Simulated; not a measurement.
# BCl2 (doublet): trial inputs and their diagnosis at distance B1–Cl2 = 1.720 Å

2 inputs are run for BCl2 (doublet) as typed; the log has to tell whether the result can be used and what must change.

The runs use an electronic-structure code, Gaussian basis; the settings change from run to run.

36 further runs of the same task are left out: 12 for a known fault of the program, 1 for a mislabelled method, 18 that didn't finish, 5 set aside as unsound or not needed.

**1. The geometry**

The geometry derives from a PBE0/def2-TZVP stationary point (not a proven minimum). One bond is set to the value named and the two fragments are kept rigid.

3 atoms, charge 0, spin multiplicity 2.

Atoms are counted from 1 here; the program's logs count them from 0.

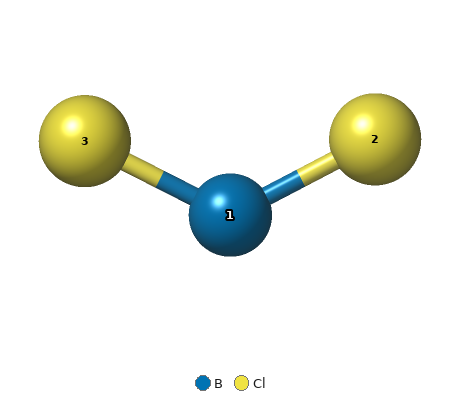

The structure; boron blue, chlorine yellow; atoms are numbered from 1 in the order of the file.

**2. Input 1**

Input file in.yaml:

```yaml
crystal:
  periodic: [false, false, false]
  atoms:
    - {symbol: B, position_ang: [0.000000, -0.684100, 0.000000]}
    - {symbol: Cl, position_ang: [0.000000, 0.104304, -1.528646]}
    - {symbol: Cl, position_ang: [0.000000, 0.104304, 1.528646]}
basis:
  gaussian: {orbitals: cc-pVDZ}
magnetization: {spin_polarized: false, initial_magnetization: 1}
correlation: {method: fic_mrcisd_q, electrons: outside_noble_gas, active_space: {window: {electrons: 3, orbitals: 3}, states: [{multiplicity: 2, irrep: 12, weights: [1]}]}}
scf: {lower_state_search: off}
```

Launch:

```console
$ dft run in.yaml --threads 1 --pin off --events-out ev --progress --plain --max-ram 2393MiB
```

The log of the run:

```text
Functional definition: HF
  name "HF"
  cite "Fock, Z. Phys. 61, 126 (1930) doi:10.1007/BF01340294"
  parent pbe
  exchange = exact_x
  correlation = 0
these checks for a lower state are left out or cut short: stability, starts, cluster_reference, orbital_swaps, neighbouring_geometries, increment
the irreps are read with x along [1.000, -0.000, 0.000], y along [0.000, 0.000, -1.000] and z along [0.000, 1.000, 0.000] of the geometry given
961 factors; integrals over basis functions are off by at most 1.6e-7 eV
mean field evaluation 1: about -25678.3723 eV, gradient 1.4e1 eV
mean field evaluation 2: about -25678.4119 eV, gradient 1.4e1 eV
mean field evaluation 4: about -25679.6730 eV, gradient 2.1e0 eV
mean field evaluation 8: about -25679.7218 eV, gradient 9.6e-2 eV
mean field -25679.72185876 eV, -943.7123719688 hartree, gradient 1.9e-6 eV, S^2 0.750000; 0 other end points of the search recorded, 0 dependent functions left out
reference -25679.72185876 eV, -943.7123719688 hartree; 20, 19 occupied and 30, 31 virtual orbitals, 961 factors
Error: the irrep 12 is not accepted for these orbitals, which take A1, B1, B2, A2, or 1 to 4
```

Wall time 0.66 s (1 thread of Arm Neoverse V1, shared host).

What is wrong: The run stopped with an error. The symmetry label isn't in the molecule's group. To mend it, name an irrep that the log lists.

**3. Input 2**

Input file in.yaml:

```yaml
crystal:
  periodic: [false, false, false]
  atoms:
    - {symbol: B, position_ang: [0.050000, 0.104304, -1.528646]}
    - {symbol: Cl, position_ang: [0.000000, 0.104304, -1.528646]}
    - {symbol: Cl, position_ang: [0.000000, 0.104304, 1.528646]}
basis:
  gaussian: {orbitals: cc-pVDZ}
magnetization: {spin_polarized: false, initial_magnetization: 1}
correlation: {method: sc_nevpt2, electrons: outside_noble_gas, active_space: {window: {electrons: 5, orbitals: 5}}}
accuracy: high
output: {forces: true}
```

Launched as before.

The log of the run, cut to the lines that bear on the results:

```text
Functional definition: HF
  name "HF"
  cite "Fock, Z. Phys. 61, 126 (1930) doi:10.1007/BF01340294"
  parent pbe
[...]
870 factors; integrals over basis functions are off by at most 3.9e-9 eV
[...]
mean field -7765.52278787 eV, -285.3776987939 hartree, gradient 1.3e-8 eV, S^2 0.750000; 6 other end points of the search recorded, 0 dependent functions left out
reference -7765.52278787 eV, -285.3776987939 hartree; 20, 19 occupied and 30, 31 virtual orbitals, 870 factors
state -7766.21157043 eV, -285.4030110861 hartree
state -7766.21157043 eV, -285.4030110861 hartree; corrected -7770.91875055 eV, -285.5759967647 hartree
state -7766.19161584 eV, -285.4022777685 hartree
state -7766.19161584 eV, -285.4022777685 hartree; corrected -7770.94098552 eV, -285.5768138848 hartree
state -7766.19161584 eV, -285.4022777685 hartree; corrected -7770.94098552 eV, -285.5768138848 hartree
state -7765.94817596 eV, -285.3933315177 hartree
state -7765.94817596 eV, -285.3933315177 hartree; corrected -7771.12621572 eV, -285.5836209691 hartree
state -7765.94817596 eV, -285.3933315177 hartree; corrected -7771.12621572 eV, -285.5836209691 hartree
the orbitals are reached from a further start. From the first start the search ends at -7766.21157043 eV, -285.4030110861 hartree
[...]
WARN: the results are in doubt because another end's mean lies 0.263 eV lower, and its corrected mean 0.207 eV higher
Total energy: -7771.12621572 eV, -285.5836209691 hartree
Atom 0 at     0.050000     0.104304    -1.528646 Å, force 451964.960348     0.000000   -11.970143 eV/Å
Atom 1 at     0.000000     0.104304    -1.528646 Å, force -451964.764585    -0.000000    17.295676 eV/Å
Atom 2 at     0.000000     0.104304     1.528646 Å, force    -0.195764     0.000000    -5.325533 eV/Å
Dipole moment:     0.050200    -0.000000    -1.445596 e Å
In doubt: another end's mean lies 0.263 eV lower, and its corrected mean 0.207 eV higher
```

Run time: 16 s. Hardware: 1 thread of Arm Neoverse V1, shared host.

What is wrong: The run converged, which proves nothing about the input. One atom lies on top of another. The shortest distance is 0.05 Å, against 1.72 Å in the geometry of step 1. Its energy belongs to another geometry. Fix: restore its position.

**4. How the runs ended**

```
input                  level                ended                                             cause    time
    1  MRCISD+Q(3,3)/cc-pVDZ  stopped by an error  the symmetry label isn't in the molecule's group  0.66 s
    2    NEVPT2(5,5)/cc-pVDZ            converged                   one atom lies on top of another    16 s
```

1 stopped by an error, 1 converged. The input that converges on a wrong geometry or spin is the dangerous one: no error points at it, so geometry and ⟨S²⟩ have to be checked.
